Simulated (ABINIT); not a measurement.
# Positron calculation of SiC (part 1 of 2)

The run: positron calculation of SiC (P6₃mc, 4 atoms in the cell). Method and program: Kohn-Sham DFT of a periodic cell, PBEsol, JTH PAW PBE v2.0, no spin polarisation (ABINIT 10.8.3).

The structure derives from an entry of the Crystallography Open Database.

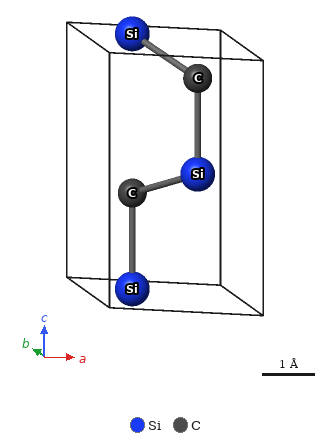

*The structure as given in the input (ball-and-stick view of the cell of the calculation, seen slightly off an axis).*

### Input file
```
ndtset 2

pp_dirpath "./"
pseudos "Si.GGA_PBE-JTH.xml, C.GGA_PBE-JTH.xml"

acell 3.07474327 3.0747432708 5.04511269 Angstrom
rprim
     1.0000000000     0.0000000000     0.0000000000
    -0.5000000015     0.8660254029     0.0000000000
     0.0000000000     0.0000000000     1.0000000000
ntypat 2
znucl 14 6
natom 4
typat 1 1 2 2
chkprim 0
chksymtnons 0
tolsym 1.0e-6
xred
            2/3            1/3   0.5045527900
            1/3            2/3   0.0045527900
            2/3            1/3   0.8804472100
            1/3            2/3   0.3804472100

ecut 408.170794 eV
pawecutdg 30.0
ecutsm 0.5

ixc -116133

nstep 80

iomode 3
prteig 0
prtebands 0
prtwf 0

kptopt1 1
ngkpt1 7 7 4
nshiftk1 1
shiftk1 0.0 0.0 0.0
nband1 12
occopt1 3
tsmear1 0.00183747
tolvrs1 1.0e-10
prtden1 1

positron2 1
ixcpositron2 1
getden2 1
kptopt2 0
nkpt2 1
kpt2 0.0 0.0 0.0
nband2 1
occopt2 2
occ2 1.0
posocc2 1.0
toldfe2 1.0e-9
optforces2 0
optstress2 0
prtden2 0
```

Machine: 1 thread of Intel Xeon @ 2.50GHz (Skylake/Cascade Lake), 192 GiB of memory available, shared host.

Run as:
```bash
abinit run.abi > log 2>&1
```

### Log
```
.Version 10.8.3 of ABINIT
 DATASET    1 : space group P6_3 m c (#186); Bravais hP (primitive hexag.)
================================================================================
 Values of the parameters that define the memory need for DATASET  1.
     intxc =       0    ionmov =       0      iscf =      17    lmnmax =       8
     lnmax =       4     mgfft =      36  mpssoang =       2    mqgrid =    3001
     natom =       4  nloc_mem =       2    nspden =       1   nspinor =       1
    nsppol =       1      nsym =      12    n1xccc =       1    ntypat =       2
    occopt =       3   xclevel =       2
       mpw =         784          nfft =       20736          nkpt =          24
 PAW method is used; the additional fine FFT grid is defined by:
   mgfftf=        48    nfftf =     43200
================================================================================
================================================================================

 DATASET    2 : space group P6_3 m c (#186); Bravais hP (primitive hexag.)
================================================================================
 Values of the parameters that define the memory need for DATASET  2.
     intxc =       0    ionmov =       0      iscf =      17    lmnmax =       8
     lnmax =       4     mgfft =      36  mpssoang =       2    mqgrid =    3001
     natom =       4  nloc_mem =       2    nspden =       1   nspinor =       1
    nsppol =       1      nsym =      12    n1xccc =       1    ntypat =       2
    occopt =       2   xclevel =       2
       mpw =         381          nfft =       20736          nkpt =           1
 PAW method is used; the additional fine FFT grid is defined by:
   mgfftf=        48    nfftf =     43200
================================================================================
================================================================================

--------------------------------------------------------------------------------
------------- Echo of variables that govern the present computation ------------
--------------------------------------------------------------------------------
 -outvars: echo values of preprocessed input variables --------
            acell      5.8104226878E+00  5.8104226893E+00  9.5338812584E+00 Bohr
              amu      2.80855000E+01  1.20110000E+01
          chkprim           0
      chksymtnons           0
             ecut      1.50000000E+01 Hartree
           ecutsm      5.00000000E-01 Hartree
           getden1          0
           getden2          1
              ixc     -116133
           jdtset        1    2
           kptopt1          1
           kptopt2          0
         kptrlatt        7    0    0      0    7    0      0    0    4
          kptrlen1     3.81355250E+01
          kptrlen2     3.00000000E+01
            natom           4
            nband1         12
            nband2          1
           ndtset           2
            ngfft          24      24      36
          ngfftdg          30      30      48
             nkpt1         24
             nkpt2          1
            nstep          80
             nsym          12
           ntypat           2
           occopt1          3
           occopt2          2
        optforces1          2
        optforces2          0
        optstress1          1
        optstress2          0
        pawecutdg      3.00000000E+01 Hartree
         positron1          0
         positron2          1
           prtden1          1
           prtden2          0
        prtebands           0
           prteig           0
            prtwf           0
            rprim      1.0000000000E+00  0.0000000000E+00  0.0000000000E+00
                      -5.0000000150E-01  8.6602540290E-01  0.0000000000E+00
                       0.0000000000E+00  0.0000000000E+00  1.0000000000E+00
           shiftk1     0.00000000E+00  0.00000000E+00  0.00000000E+00
           shiftk2     5.00000000E-01  5.00000000E-01  5.00000000E-01
          spgroup         186
           toldfe1     0.00000000E+00 Hartree
           toldfe2     1.00000000E-09 Hartree
           tolsym      1.00000000E-06
           tolvrs1     1.00000000E-10
           tolvrs2     0.00000000E+00
           tsmear1     1.83747000E-03 Hartree
           tsmear2     1.00000000E-02 Hartree
            typat      1  1  2  2
           useylm           1
           xangst      1.5373716333E+00  8.8760192664E-01  2.5455256836E+00
                      -3.3414101542E-09  1.7752038533E+00  2.2969338604E-02
                       1.5373716333E+00  8.8760192664E-01  4.4419553920E+00
                      -3.3414101542E-09  1.7752038533E+00  1.9193990470E+00
            xcart      2.9052113407E+00  1.6773245502E+00  4.8103463885E+00
                      -6.3143500658E-09  3.3546491003E+00  4.3405759255E-02
                       2.9052113407E+00  1.6773245502E+00  8.3940791545E+00
                      -6.3143500658E-09  3.3546491003E+00  3.6271385252E+00
             xred      6.6666666667E-01  3.3333333333E-01  5.0455279000E-01
                       3.3333333333E-01  6.6666666667E-01  4.5527900000E-03
                       6.6666666667E-01  3.3333333333E-01  8.8044721000E-01
                       3.3333333333E-01  6.6666666667E-01  3.8044721000E-01
            znucl       14.00000    6.00000

================================================================================

 chkinp: Checking input parameters for consistency, jdtset=   1.

 chkinp: Checking input parameters for consistency, jdtset=   2.

================================================================================
== DATASET  1 ==================================================================

--- !DatasetInfo
iteration_state: {dtset: 1, }
dimensions: {natom: 4, nkpt: 24, mband: 12, nsppol: 1, nspinor: 1, nspden: 1, mpw: 784, }
cutoff_energies: {ecut:  15.0, pawecutdg:  30.0, }
electrons: {nelect:   1.60000000E+01, charge:   0.00000000E+00, occopt:   3.00000000E+00, tsmear:   1.83747000E-03, }
meta: {optdriver: 0, ionmov: 0, optcell: 0, iscf: 17, paral_kgb: 0, }
...

 Real(R)+Recip(G) space primitive vectors, cartesian coordinates (Bohr,Bohr^-1):
 R(1)=  5.8104227  0.0000000  0.0000000  G(1)=  0.1721045  0.0993646  0.0000000
 R(2)= -2.9052114  5.0319737  0.0000000  G(2)=  0.0000000  0.1987292  0.0000000
 R(3)=  0.0000000  0.0000000  9.5338813  G(3)=  0.0000000  0.0000000  0.1048891
 Unit cell volume ucvol=  2.7875061E+02 bohr^3
 Angles (23,13,12)=  9.00000000E+01  9.00000000E+01  1.20000000E+02 degrees

 Coarse grid specifications (used for wave-functions):

 getcut: wavevector=  0.0000  0.0000  0.0000  ngfft=  24  24  36
         ecut(hartree)=     15.000   => boxcut(ratio)=   2.16582

 Fine grid specifications (used for densities):

 getcut: wavevector=  0.0000  0.0000  0.0000  ngfft=  30  30  48
         ecut(hartree)=     30.000   => boxcut(ratio)=   2.04195

--- Pseudopotential description ------------------------------------------------
- pspini: atom type   1  psp file is ./Si.GGA_PBE-JTH.xml
 Pseudopotential format is: paw10
 basis_size (lnmax)=  4 (lmn_size=  8), orbitals=   0   0   1   1
 Spheres core radius: rc_sph= 1.90944987
 Shapefunction is BESSEL type: shapef(r,l)=aa(1,l)*jl(q(1,l)*r)+aa(2,l)*jl(q(2,l)*r)
 Radius for shape functions =  1.60149249
 Compensation charge density is not taken into account in XC energy/potential

- pspini: atom type   2  psp file is ./C.GGA_PBE-JTH.xml
 Pseudopotential format is: paw10
 basis_size (lnmax)=  4 (lmn_size=  8), orbitals=   0   0   1   1
 Spheres core radius: rc_sph= 1.50736703
 Shapefunction is SIN type: shapef(r)=[sin(pi*r/rshp)/(pi*r/rshp)]**2
 Radius for shape functions =  1.30052589
 Compensation charge density is not taken into account in XC energy/potential

   2.91409616E+02                                ecore*ucvol(ha*bohr**3)
--------------------------------------------------------------------------------

================================================================================

--- !BeginCycle
iteration_state: {dtset: 1, }
solver: {iscf: 17, nstep: 80, nline: 4, wfoptalg: 10, }
tolerances: {tolvrs: 1.00E-10, }
...

     iter   Etot(hartree)      deltaE(h)  residm     nres2
 ETOT  1  -19.529937861218    -1.953E+01 7.889E-02 1.933E+01
 ETOT  2  -19.460461484938     6.948E-02 1.484E-02 1.770E+00
 ETOT  3  -19.456353571980     4.108E-03 3.525E-03 2.310E-01
 ETOT  4  -19.456018271384     3.353E-04 6.033E-04 2.321E-03
 ETOT  5  -19.456055641294    -3.737E-05 2.106E-04 4.523E-04
 ETOT  6  -19.456061988128    -6.347E-06 1.147E-04 1.237E-05
 ETOT  7  -19.456062840097    -8.520E-07 1.259E-04 2.516E-06
 ETOT  8  -19.456062991986    -1.519E-07 6.520E-05 1.831E-07
 ETOT  9  -19.456063024755    -3.277E-08 6.655E-05 7.702E-09
 ETOT 10  -19.456063031656    -6.901E-09 3.166E-05 7.085E-09
 ETOT 11  -19.456063033055    -1.400E-09 3.108E-05 2.365E-10
 ETOT 12  -19.456063033377    -3.215E-10 1.417E-05 2.934E-10
 ETOT 13  -19.456063033446    -6.878E-11 1.368E-05 1.492E-11

 At SCF step   13       nres2   =  1.49E-11 < tolvrs=  1.00E-10 =>converged.

 Cartesian components of stress tensor (hartree/bohr^3)
  sigma(1 1)= -2.51485993E-06  sigma(3 2)=  0.00000000E+00
  sigma(2 2)= -2.51485422E-06  sigma(3 1)=  0.00000000E+00
  sigma(3 3)=  2.15378773E-07  sigma(2 1)=  7.05443817E-12

--- !ResultsGS
iteration_state: {dtset: 1, }
comment   : Summary of ground state results
lattice_vectors:
- [  5.8104227,   0.0000000,   0.0000000, ]
- [ -2.9052114,   5.0319737,   0.0000000, ]
- [  0.0000000,   0.0000000,   9.5338813, ]
lattice_lengths: [   5.81042,    5.81042,    9.53388, ]
lattice_angles: [ 90.000,  90.000, 120.000, ] # degrees, (23, 13, 12)
lattice_volume:   2.7875061E+02
convergence: {deltae: -6.878E-11, res2:  1.492E-11, residm:  1.368E-05, diffor: null, }
etotal    :  -1.94560630E+01
entropy   :   0.00000000E+00
fermie    :   3.32821645E-01
cartesian_stress_tensor: # hartree/bohr^3
- [ -2.51485993E-06,   7.05443817E-12,   0.00000000E+00, ]
- [  7.05443817E-12,  -2.51485422E-06,   0.00000000E+00, ]
- [  0.00000000E+00,   0.00000000E+00,   2.15378773E-07, ]
pressure_GPa:   4.7214E-02
xred      :
- [  6.6667E-01,   3.3333E-01,   5.0455E-01, Si]
- [  3.3333E-01,   6.6667E-01,   4.5528E-03, Si]
- [  6.6667E-01,   3.3333E-01,   8.8045E-01,  C]
- [  3.3333E-01,   6.6667E-01,   3.8045E-01,  C]
cartesian_forces: # hartree/bohr
- [  2.37269202E-26,   2.05481157E-26,  -2.52986769E-04, ]
- [  0.00000000E+00,   3.42468594E-26,  -2.52986769E-04, ]
- [ -1.18634601E-26,   1.36987438E-26,   2.52986769E-04, ]
- [ -1.18634601E-26,  -6.84937189E-26,   2.52986769E-04, ]
force_length_stats: {min:   2.52986769E-04, max:   2.52986769E-04, mean:   2.52986769E-04, }
...

 Integrated electronic density in atomic spheres:
 ------------------------------------------------
 Atom  Sphere_radius  Integrated_density
    1        1.90945          1.66867857
    2        1.90945          1.66867857
    3        1.50737          2.56397174
    4        1.50737          2.56397174

================================================================================

 ----iterations are completed or convergence reached----

 Mean square residual over all n,k,spin=   64.225E-09; max=  13.680E-06
 reduced coordinates (array xred) for    4 atoms
       0.666666666667      0.333333333333      0.504552790000
       0.333333333333      0.666666666667      0.004552790000
       0.666666666667      0.333333333333      0.880447210000
       0.333333333333      0.666666666667      0.380447210000
 rms dE/dt=  2.1887E-03; max dE/dt=  5.5145E-25; dE/dt below (all hartree)
    1      -0.000000000000      0.000000000000     -0.000512725767
    2       0.000000000000      0.000000000000     -0.000512725767
    3       0.000000000000      0.000000000000     -0.005336617402
    4       0.000000000000      0.000000000000     -0.005336617402

 cartesian coordinates (angstrom) at end:
    1      1.53737163332929     0.88760192663621     2.54552568360391
    2     -0.00000000334141     1.77520385327242     0.02296933860391
    3      1.53737163332929     0.88760192663621     4.44195539204609
    4     -0.00000000334141     1.77520385327242     1.91939904704609

 cartesian forces (hartree/bohr) at end:
    1      0.00000000000000     0.00000000000000    -0.00025298676925
    2      0.00000000000000     0.00000000000000    -0.00025298676925
    3     -0.00000000000000     0.00000000000000     0.00025298676925
    4     -0.00000000000000    -0.00000000000000     0.00025298676925
 frms,max,avg= 1.4606198E-04 2.5298677E-04   0.000E+00  0.000E+00  3.068E-04 h/b
```
